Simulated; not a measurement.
# Charge state +1 of O_i (6-fold void) in LiLaO2 (P2_1/c), part 2 of 3

Aim: the structure, spin and electronic states of O_i (6-fold void) in LiLaO2 (P2_1/c) with charge +1. The model is a cell of 64 host atoms with 1 O put in.

Plane-wave PAW DFT, PBEsol; relaxation and single points of a defect supercell at fixed charge in a uniform background.

So far: Starting point; Relaxation, PBEsol.

## (3) Relaxation

Level of this step: plane-wave PAW DFT, PBEsol; relaxation of all atoms of a defect supercell at fixed charge in a uniform background.

Each atom starts 0.05 Å or so off its site in a random direction. Forces are taken at one point at (¼, ¼, ¼). The cell holds 1 electron fewer than the neutral one, with a uniform background that keeps it neutral on the whole. The electron count is odd, so at least one spin is unpaired; this run locks the moment at 1 μB.

Run again with a Fermi–Dirac width of 0.01 eV in place of fixed occupations.

Contents of qp1_M1.relax_smeared/input.yaml:

```yaml
crystal:
  lattice:
    - [-7.10172383, 6.15869257, 5.67639954]
    - [4.55785073, -6.15869257, 5.72242795]
    - [7.10172383, 6.15869257, -5.67639954]
  atoms:
    - { symbol: Li, position: [0.33570452, 0.3238903, 0.34722589] }
    - { symbol: Li, position: [0.33570452, 0.8238903, 0.84722589] }
    - { symbol: Li, position: [0.83570452, 0.3238903, 0.84722589] }
    - { symbol: Li, position: [0.83570452, 0.8238903, 0.34722589] }
    - { symbol: Li, position: [0.02333559, 0.4261097, 0.26181421] }
    - { symbol: Li, position: [0.02333559, 0.9261097, 0.76181421] }
    - { symbol: Li, position: [0.52333559, 0.4261097, 0.76181421] }
    - { symbol: Li, position: [0.52333559, 0.9261097, 0.26181421] }
    - { symbol: Li, position: [0.16429548, 0.1761097, 0.65277411] }
    - { symbol: Li, position: [0.16429548, 0.6761097, 0.15277411] }
    - { symbol: Li, position: [0.66429548, 0.1761097, 0.15277411] }
    - { symbol: Li, position: [0.66429548, 0.6761097, 0.65277411] }
    - { symbol: Li, position: [0.47666441, 0.0738903, 0.73818579] }
    - { symbol: Li, position: [0.47666441, 0.5738903, 0.23818579] }
    - { symbol: Li, position: [0.97666441, 0.0738903, 0.23818579] }
    - { symbol: Li, position: [0.97666441, 0.5738903, 0.73818579] }
    - { symbol: La, position: [0.31346854, 0.49787746, 0.61403179] }
    - { symbol: La, position: [0.31346854, 0.99787746, 0.11403179] }
    - { symbol: La, position: [0.81346854, 0.49787746, 0.11403179] }
    - { symbol: La, position: [0.81346854, 0.99787746, 0.61403179] }
    - { symbol: La, position: [0.11615433, 0.25212254, 0.06559107] }
    - { symbol: La, position: [0.11615433, 0.75212254, 0.56559107] }
    - { symbol: La, position: [0.61615433, 0.25212254, 0.56559107] }
    - { symbol: La, position: [0.61615433, 0.75212254, 0.06559107] }
    - { symbol: La, position: [0.18653146, 0.00212254, 0.38596821] }
    - { symbol: La, position: [0.18653146, 0.50212254, 0.88596821] }
    - { symbol: La, position: [0.68653146, 0.00212254, 0.88596821] }
    - { symbol: La, position: [0.68653146, 0.50212254, 0.38596821] }
    - { symbol: La, position: [0.38384567, 0.24787746, 0.93440893] }
    - { symbol: La, position: [0.38384567, 0.74787746, 0.43440893] }
    - { symbol: La, position: [0.88384567, 0.24787746, 0.43440893] }
    - { symbol: La, position: [0.88384567, 0.74787746, 0.93440893] }
    - { symbol: O, position: [0.12729314, 0.05250471, 0.16469353] }
    - { symbol: O, position: [0.12729314, 0.55250471, 0.66469353] }
    - { symbol: O, position: [0.62729314, 0.05250471, 0.66469353] }
    - { symbol: O, position: [0.62729314, 0.55250471, 0.16469353] }
    - { symbol: O, position: [0.11218881, 0.19749529, 0.82478842] }
    - { symbol: O, position: [0.11218881, 0.69749529, 0.32478842] }
    - { symbol: O, position: [0.61218881, 0.19749529, 0.32478842] }
    - { symbol: O, position: [0.61218881, 0.69749529, 0.82478842] }
    - { symbol: O, position: [0.37270686, 0.44749529, 0.83530647] }
    - { symbol: O, position: [0.37270686, 0.94749529, 0.33530647] }
    - { symbol: O, position: [0.87270686, 0.44749529, 0.33530647] }
    - { symbol: O, position: [0.87270686, 0.94749529, 0.83530647] }
    - { symbol: O, position: [0.38781119, 0.30250471, 0.17521158] }
    - { symbol: O, position: [0.38781119, 0.80250471, 0.67521158] }
    - { symbol: O, position: [0.88781119, 0.30250471, 0.67521158] }
    - { symbol: O, position: [0.88781119, 0.80250471, 0.17521158] }
    - { symbol: O, position: [0.08328271, 0.18499896, 0.47130777] }
    - { symbol: O, position: [0.08328271, 0.68499896, 0.97130777] }
    - { symbol: O, position: [0.58328271, 0.18499896, 0.97130777] }
    - { symbol: O, position: [0.58328271, 0.68499896, 0.47130777] }
    - { symbol: O, position: [0.28630881, 0.06500104, 0.64828375] }
    - { symbol: O, position: [0.28630881, 0.56500104, 0.14828375] }
    - { symbol: O, position: [0.78630881, 0.06500104, 0.14828375] }
    - { symbol: O, position: [0.78630881, 0.56500104, 0.64828375] }
    - { symbol: O, position: [0.41671729, 0.31500104, 0.52869223] }
    - { symbol: O, position: [0.41671729, 0.81500104, 0.02869223] }
    - { symbol: O, position: [0.91671729, 0.31500104, 0.02869223] }
    - { symbol: O, position: [0.91671729, 0.81500104, 0.52869223] }
    - { symbol: O, position: [0.21369119, 0.43499896, 0.35171625] }
    - { symbol: O, position: [0.21369119, 0.93499896, 0.85171625] }
    - { symbol: O, position: [0.71369119, 0.43499896, 0.85171625] }
    - { symbol: O, position: [0.71369119, 0.93499896, 0.35171625] }
  supercell: [1, 1, 1]
  defects:
    - { interstitial: { symbol: O, position: [0.441262, 0.633824, 0.55312] } }
total_charge: 1
basis:
  ecutwfc: 420
  xc_grid: 2
hamiltonian:
  xc: pbesol
kpoints:
  mp_grid: { grid: [1, 1, 1], shift: [0.25, 0.25, 0.25] }
magnetization:
  spin_polarized: true
  initial_magnetization: 1
  spin_locking: { lock_magnetization: hard }
scf:
  occupations: { method: fermi_dirac, width: 0.01 }
  max_iter: 80
output:
  forces: true
  charged_corrections:
    epsilon: [4.5, 4.58, 4.51]
    static_epsilon: [[20.94, 0.0, 1.74], [0.0, 19.87, 0.0], [1.74, 0.0, 23.55]]
relax:
  f_tol: 0.02
  max_steps: 80
  random_displacement: { amplitude: 0.05, seed: 6309 }
checkpoint:
  write: "../qp1_M1.relax_smeared.run"
  compress: false
  write_wavefunctions: true
  write_every: 100000
```

Started as:

```bash
$ dft run input.yaml --threads 4 --pin off --max-ram 7536MiB --backend cpu --events-out ev --progress --plain --runs-dir out
```

Numbers of over 12 decimals in the logs are rounded to 6 here.

The program printed:

```text
[...]
Warning: where an SCF of this run starts from atoms to list the orders of its open shells, La (sites 16, 17, 18, 19, 20, 21, 22, 23, 24, 25, 26, 27, 28, 29, 30, 31, from 0) starts with 0.13 μB on its 4f shell, in the place of the 0.02 μB that the deck gives [...]
[...]
Crystal: 65 atoms, lattice volume = 819.245 Å³
Basis set: ecut = 420 eV, 16015 PW (Γ), exchange–correlation on 150×128×150 points (8 copies of the dense FFT grid, shifted against one another)
Bands: 276, of which v1, the nominal top of the filled ones, is band 211 counted from 1 (210 counted from 0)
Symmetry: 1 space group operations
k-points: 1
[...]
Starting moments: Σ|m| = 1 μB on 65 of 65 sites
[...]
SCF iter   1: F=—  HF=-120415.374129 eV  |F-HF|=—  |Δ(HF+E_count)|=         —  Δρ=4.62e-2 (↑3.94e-2 ↓4.62e-2)  dr2=8.20e1  dr2_m=4.14e-1  M=1.000 μB ∫|m|=1.100 μB  β_m=0.30  ethr=3.10e-3  ⟨swp⟩=5.0  Hψ=2231  notcnv=0  defer=5
[...]
SCF iter  15: F=-120438.904261 eV  HF=-120438.904262 eV  |F-HF|=5.46e-7  |Δ(HF+E_count)|=   1.84e-7  Δρ=6.61e-6 (↑6.61e-6 ↓3.08e-6)  dr2=6.39e-7  dr2_m=7.28e-8  M=1.000 μB ∫|m|=1.876 μB  ethr=2.27e-10  ⟨swp⟩=2.0  Hψ=1482  notcnv=0
SCF 1 converged in 15 iterations: F = -120438.904261 eV  dr2 = 6.39e-7
[...]
relax step   1: F+E_penalty+E_count = -120438.90426105 eV  Δ(F+E_penalty+E_count) = +0.000e0 eV  max|allowed force component| = 6.138e0 eV/Å  Δτ_max = 0.0000 Å  (15 SCF iters, dr2 threshold 1.00e-5 eV, accepted)
[... the SCF cycles and remarks between the steps are left out from here to the last step ...]
relax step   2: F+E_penalty+E_count = -120440.76357465 eV  Δ(F+E_penalty+E_count) = -1.859e0 eV  max|allowed force component| = 1.803e0 eV/Å  Δτ_max = 0.1985 Å  (12 SCF iters, dr2 threshold 1.00e-4 eV, accepted)
relax step   3: F+E_penalty+E_count = -120441.54349759 eV  Δ(F+E_penalty+E_count) = -7.799e-1 eV  max|allowed force component| = 1.934e0 eV/Å  Δτ_max = 0.2000 Å  (11 SCF iters, dr2 threshold 1.00e-4 eV, accepted)
relax step   4: F+E_penalty+E_count = -120442.12540666 eV  Δ(F+E_penalty+E_count) = -5.819e-1 eV  max|allowed force component| = 1.964e0 eV/Å  Δτ_max = 0.1917 Å  (10 SCF iters, dr2 threshold 1.00e-4 eV, accepted)
relax step   5: F+E_penalty+E_count = -120442.71696100 eV  Δ(F+E_penalty+E_count) = -5.916e-1 eV  max|allowed force component| = 1.583e0 eV/Å  Δτ_max = 0.1950 Å  (9 SCF iters, dr2 threshold 1.00e-4 eV, accepted)
relax step   6: F+E_penalty+E_count = -120442.81468644 eV  Δ(F+E_penalty+E_count) = -9.773e-2 eV  max|allowed force component| = 2.958e0 eV/Å  Δτ_max = 0.1953 Å  (9 SCF iters, dr2 threshold 1.00e-4 eV, accepted)
relax step   7: F+E_penalty+E_count = -120443.04998396 eV  Δ(F+E_penalty+E_count) = -2.353e-1 eV  max|allowed force component| = 8.382e-1 eV/Å  Δτ_max = 0.1133 Å  (7 SCF iters, dr2 threshold 1.00e-4 eV, accepted)
relax step   8: F+E_penalty+E_count = -120443.16485012 eV  Δ(F+E_penalty+E_count) = -1.149e-1 eV  max|allowed force component| = 4.191e-1 eV/Å  Δτ_max = 0.1546 Å  (8 SCF iters, dr2 threshold 5.64e-5 eV, accepted)
relax step   9: F+E_penalty+E_count = -120443.21001379 eV  Δ(F+E_penalty+E_count) = -4.516e-2 eV  max|allowed force component| = 2.345e-1 eV/Å  Δτ_max = 0.1155 Å  (11 SCF iters, dr2 threshold 1.41e-5 eV, accepted)
relax step  10: F+E_penalty+E_count = -120443.25015279 eV  Δ(F+E_penalty+E_count) = -4.014e-2 eV  max|allowed force component| = 2.066e-1 eV/Å  Δτ_max = 0.1184 Å  (7 SCF iters, dr2 threshold 1.37e-5 eV, accepted)
relax step  11: F+E_penalty+E_count = -120443.29750055 eV  Δ(F+E_penalty+E_count) = -4.735e-2 eV  max|allowed force component| = 4.294e-1 eV/Å  Δτ_max = 0.1950 Å  (10 SCF iters, dr2 threshold 1.34e-5 eV, accepted)
relax step  12: F+E_penalty+E_count = -120443.34560283 eV  Δ(F+E_penalty+E_count) = -4.810e-2 eV  max|allowed force component| = 6.332e-1 eV/Å  Δτ_max = 0.0922 Å  (9 SCF iters, dr2 threshold 1.00e-4 eV, accepted)
relax step  13: F+E_penalty+E_count = -120443.40124881 eV  Δ(F+E_penalty+E_count) = -5.565e-2 eV  max|allowed force component| = 5.967e-1 eV/Å  Δτ_max = 0.1949 Å  (10 SCF iters, dr2 threshold 1.00e-4 eV, accepted)
relax step  14: F+E_penalty+E_count = -120443.46444060 eV  Δ(F+E_penalty+E_count) = -6.319e-2 eV  max|allowed force component| = 2.597e-1 eV/Å  Δτ_max = 0.1070 Å  (9 SCF iters, dr2 threshold 1.00e-4 eV, accepted)
relax step  15: F+E_penalty+E_count = -120443.49671583 eV  Δ(F+E_penalty+E_count) = -3.228e-2 eV  max|allowed force component| = 1.322e-1 eV/Å  Δτ_max = 0.2000 Å  (9 SCF iters, dr2 threshold 1.28e-5 eV, accepted)
relax step  16: F+E_penalty+E_count = -120443.50750463 eV  Δ(F+E_penalty+E_count) = -1.079e-2 eV  max|allowed force component| = 1.019e-1 eV/Å  Δτ_max = 0.1176 Å  (8 SCF iters, dr2 threshold 3.31e-6 eV, accepted)
relax step  17: F+E_penalty+E_count = -120443.51588868 eV  Δ(F+E_penalty+E_count) = -8.384e-3 eV  max|allowed force component| = 5.718e-2 eV/Å  Δτ_max = 0.0302 Å  (8 SCF iters, dr2 threshold 2.69e-6 eV, accepted)
relax step  18: F+E_penalty+E_count = -120443.51209102 eV  Δ(F+E_penalty+E_count) = +3.798e-3 eV  max|allowed force component| = 7.471e-2 eV/Å  Δτ_max = 0.0814 Å  (11 SCF iters, dr2 threshold 1.03e-6 eV, rejected (line search))
SCF iter   1: F=—  HF=-120443.519140 eV  |F-HF|=—  |Δ(HF+E_count)|=         —  Δρ=2.22e-3 (↑2.22e-3 ↓2.11e-3)  dr2=4.85e-2  dr2_m=3.97e-4  M=1.000 μB ∫|m|=1.135 μB  β_m=0.65  ethr=1.13e-4  ⟨swp⟩=5.5  Hψ=1587  notcnv=0  defer=105
[...]
SCF iter  12: F=-120443.517439 eV  HF=-120443.517439 eV  |F-HF|=1.11e-9  |Δ(HF+E_count)|=  7.28e-11  Δρ=3.00e-7 (↑5.07e-8 ↓3.00e-7)  dr2=1.26e-9  dr2_m=1.52e-10  M=1.000 μB ∫|m|=1.135 μB  ethr=1.03e-12  ⟨swp⟩=1.0  Hψ=1292  notcnv=0
SCF 19 converged in 12 iterations: F = -120443.517439 eV  dr2 = 1.26e-9
relax step  19: F+E_penalty+E_count = -120443.51743860 eV  Δ(F+E_penalty+E_count) = -1.550e-3 eV  max|allowed force component| = 1.810e-2 eV/Å  Δτ_max = 0.0151 Å  (12 SCF iters, accepted)
NSCF: frozen V_eff on 1 k-points
the band table was solved once a step of the walk had ended and its energy, with any forces and stress, was formed, with the checks that follow a solve (2621 applications of the Hamiltonian). They found nothing against the state; [...]
SCF converged after 12 iterations
Stability checked in part: among states of this total moment the steps that led to this state did not find it unstable. No probe was made; neither looks for a lower state of another moment (fixed_total_moment; see scf.lower_state_search)
Magnetization: 1.0000 μB (211.0000 up, 210.0000 down)
Absolute magnetization: 1.1373 μB (∫|ρ↑−ρ↓|, with the PAW one-centre terms)
[...]
Per-site moments (μB) at R_I (Å): [(3.191516264618438e-5, 0.805921), (-0.000225778, 0.793751), (-0.000128328, 0.777096), [... 62 left out ...]
Free energy (F): -120443.517439 eV
[...]
Internal energy: -120443.512832 eV  (E = F + TS)
E sigma→0 (E₀):  -120443.515135 eV
Entropy (-TS):   -0.004606 eV (-0.071 meV/atom)
Fermi energy:    8.656321 (↑ 10.653345, ↓ 8.656150) eV
[...]
--- Forces (eV/Å), atoms counted from 1 ---
  atom   1  Li     0.00440232     0.00035891    -0.00263043
  atom   2  Li    -0.00230877    -0.00563349     0.00327103
  [... 9 atoms left out ...]
  atom  12  Li     0.00247161     0.00609050     0.00441455
  [... 4 atoms left out ...]
  atom  17  La    -0.01716889     0.00984847    -0.00370634
  [... 12 atoms left out ...]
  atom  30  La    -0.01461390     0.00530868     0.00132195
  [... 9 atoms left out ...]
  atom  40  O      0.00358481    -0.00635261     0.00109530
  [... 5 atoms left out ...]
  atom  46  O     -0.01014510    -0.00027983    -0.00029542
  [... 5 atoms left out ...]
  atom  52  O      0.00849138     0.00277282    -0.00933563
  [... 4 atoms left out ...]
  atom  57  O     -0.00152407     0.00590600    -0.00876957
  [... 3 atoms left out ...]
  atom  61  O      0.00923917    -0.01810134    -0.00363871
  [... 3 atoms left out ...]
  atom  65  O      0.00002531    -0.01004464     0.00978425
  max |Σ_I F_I| component: 7.36e-6 eV/Å
[...]
--- Band table (eV) ---
[...]
--- Relaxed structure (19 steps of the walk, 18 accepted, 0 SCFs on fresh bases) ---
  F+E_penalty+E_count = -120443.51743860 eV   max|allowed force component| = 1.810e-2 eV/Å
  atoms:
    - { symbol: Li, position: [0.340529, 0.332435, 0.352791] }
    - { symbol: Li, position: [0.340553, 0.833243, 0.850995] }
    [... 9 atoms left out ...]
    - { symbol: Li, position: [0.676014, 0.674596, 0.680045] }
    [... 4 atoms left out ...]
    - { symbol: La, position: [0.318137, 0.503687, 0.615811] }
    [... 12 atoms left out ...]
    - { symbol: La, position: [0.373256, 0.746258, 0.430432] }
    [... 9 atoms left out ...]
    - { symbol: O, position: [0.618523, 0.701544, 0.834759] }
    [... 5 atoms left out ...]
    - { symbol: O, position: [0.384784, 0.804292, 0.675655] }
    [... 5 atoms left out ...]
    - { symbol: O, position: [0.580936, 0.700600, 0.431150] }
    [... 4 atoms left out ...]
    - { symbol: O, position: [0.416501, 0.314438, 0.534308] }
    [... 3 atoms left out ...]
    - { symbol: O, position: [0.185898, 0.409949, 0.340633] }
    [... 3 atoms left out ...]
    - { symbol: O, position: [0.519616, 0.603970, 0.491999] }
```

It took 13 min on 4 threads of Arm Neoverse V1, shared host; peak memory 2.7 GiB; 49 min of CPU time.

Relaxation path:

```
step  energy less that of the first step (eV)  largest force component (eV/Å)
   1                                   0.0000                          6.1382
   2                                  -1.8593                          1.8032
   3                                  -2.6392                          1.9337
   4                                  -3.2211                          1.9643
   5                                  -3.8127                          1.5833
   6                                  -3.9104                          2.9581
   7                                  -4.1457                          0.8382
   8                                  -4.2606                          0.4191
   9                                  -4.3058                          0.2345
  10                                  -4.3459                          0.2066
  11                                  -4.3932                          0.4294
  12                                  -4.4413                          0.6332
  13                                  -4.4970                          0.5967
  14                                  -4.5602                          0.2597
  15                                  -4.5925                          0.1322
  16                                  -4.6032                          0.1019
  17                                  -4.6116                          0.0572
  18                                  -4.6078                          0.0747
  19                                  -4.6132                          0.0181
```

Relaxation step 18 was tried and not accepted.

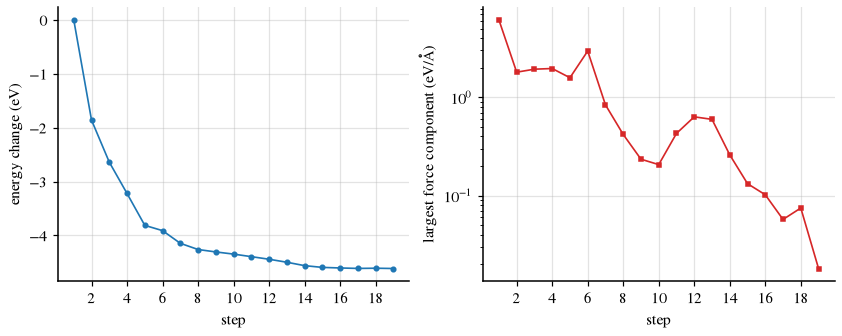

Energy and largest force along the relaxation.

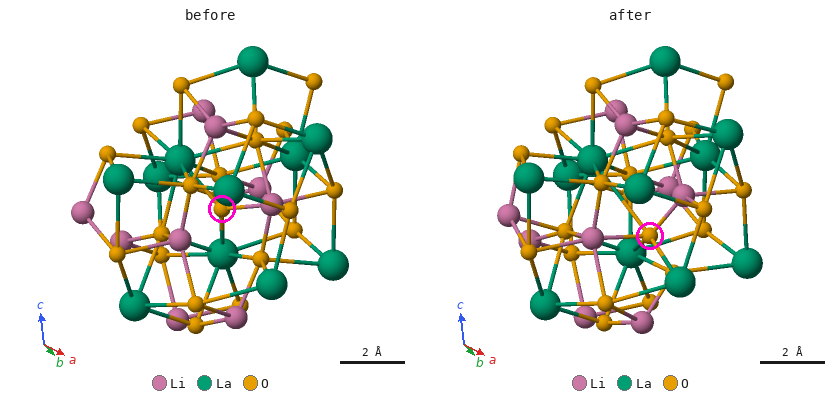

Before and after: the atoms that start within 5 Å of the centre. O65, which moves most, is ringed if it is among them.

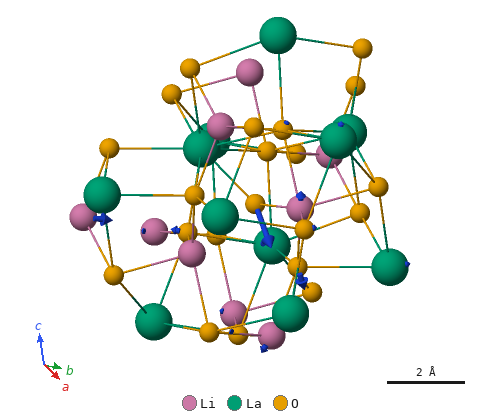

Displacements in the relaxation from the typed sites near the centre, scaled, the mean shift taken out; the longest in the cell stands for 1.32 Å.

The atoms that moved most (Å, from the sites as typed, ahead of the random displacement, the mean shift of all atoms taken out):

```
atom      dx      dy      dz  length
 O65  -1.126   0.292   0.622   1.319
 Li6  -0.129   0.051  -0.534   0.552
Li15   0.187  -0.046   0.516   0.551
 O52  -0.197  -0.356   0.305   0.509
Li12   0.104   0.251  -0.096   0.288
 O61   0.005  -0.083  -0.237   0.251
Li14  -0.172  -0.173  -0.031   0.246
La20   0.058   0.050   0.123   0.145
```

The largest force component ends at 0.0181 eV/Å, within the tolerance of 0.02 eV/Å. The energy fell by 4.61 eV, counted from the randomly displaced start.

Neighbours of O65 at the end:

```
atom  distance (Å)
 O52         1.445
Li12         1.787
 Li1         2.040
La30         2.515
La28         2.732
Li14         2.748
 O61         2.826
 O57         2.869
```

Among the atoms that came to bonding distance: O52–O65 1.44 Å (from 2.07).

(Continued in part 3 of 3.)

[Logs are printed without paths, hosts, clocks, repeated set-up lines and the standing remarks that a program may print on its own settings, such as how far it seeks lower states.]

[Hosts, paths, dates, database ids (printed as entryN), source tags and the programs' standing remarks are cut or masked in the printed files.]

[A defect's name tells the site on which it was built; relaxed atoms can leave that site.]

[For some hosts the program warned that the k-mesh of the response run may be too coarse for force constants and the static dielectric constant; such warnings are not shown here.]
